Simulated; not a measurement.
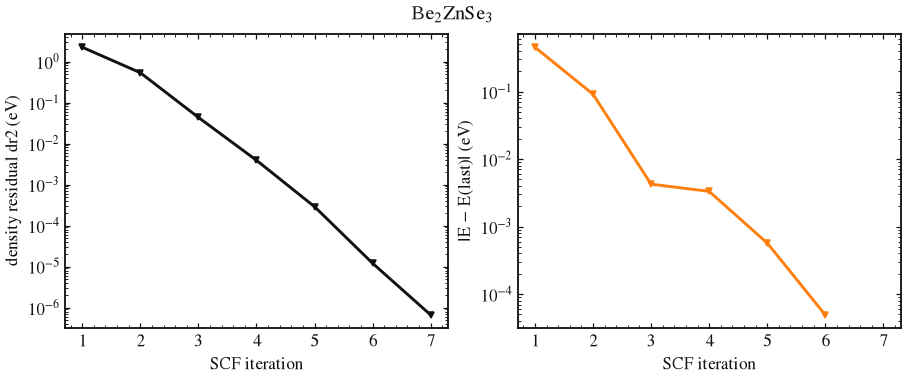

The plot shows the SCF iterations of a calculation: density residual dr2, distance of the Harris–Foulkes energy from its last value.

Be2ZnSe3 (6 atoms in the cell), run with an electronic-structure code.

```
crystal:
  lattice:
    - [3.7903143412, 0.0, 0.0]
    - [-1.8951571706, 3.2825085078, 0.0]
    - [0.0, 0.0, 9.3386193695]
  atoms:
    - { symbol: Be, position: [0.6666666667, 0.3333333333, 0.3417757946] }
    - { symbol: Be, position: [0.3333333333, 0.6666666667, 0.6575576275] }
    - { symbol: Zn, position: [0.0, 0.0, 0.9964289168] }
    - { symbol: Se, position: [0.6666666667, 0.3333333333, 0.1034221747] }
    - { symbol: Se, position: [0.3333333333, 0.6666666667, 0.4176714827] }
    - { symbol: Se, position: [0.0, 0.0, 0.7331440038] }
kpoints:
  mp_grid: { grid: [12, 12, 4] }
hamiltonian:
  xc: pbe
  pseudopotentials: { kind: nc, accuracy: standard }
scf:
  occupations: { method: fixed }
  initial_density: { chi_scale: 0.0 }
  eigensolver: { kind: davidson }
output:
  forces: true
  eigenvalues: true
  stress: true
```

Launched with:
```bash
dft run input.yaml --threads 1 --pin off --max-ram 2560MiB --backend cpu --events-out ev --progress --plain --runs-dir out
```

Q: Was self-consistency reached?

A: It was still iterating, at step 7, when the time limit ended it. The residual is still falling at the last step (down to 7 × 10⁻⁷). From the first spectrum the program read the system as an insulator and chose the Resta preconditioner.

Q: Read the residual at the first and at the last step drawn.

A: It starts near 2 and ends near 7 × 10⁻⁷ eV.

Time and hardware: the run behind this (6 atoms in its input) was stopped at its time limit after 72 s of wall time on one thread of Intel Xeon 6975P-C (Granite Rapids), with a peak memory of 1.2 GiB. The host was shared, and the program was a development build.
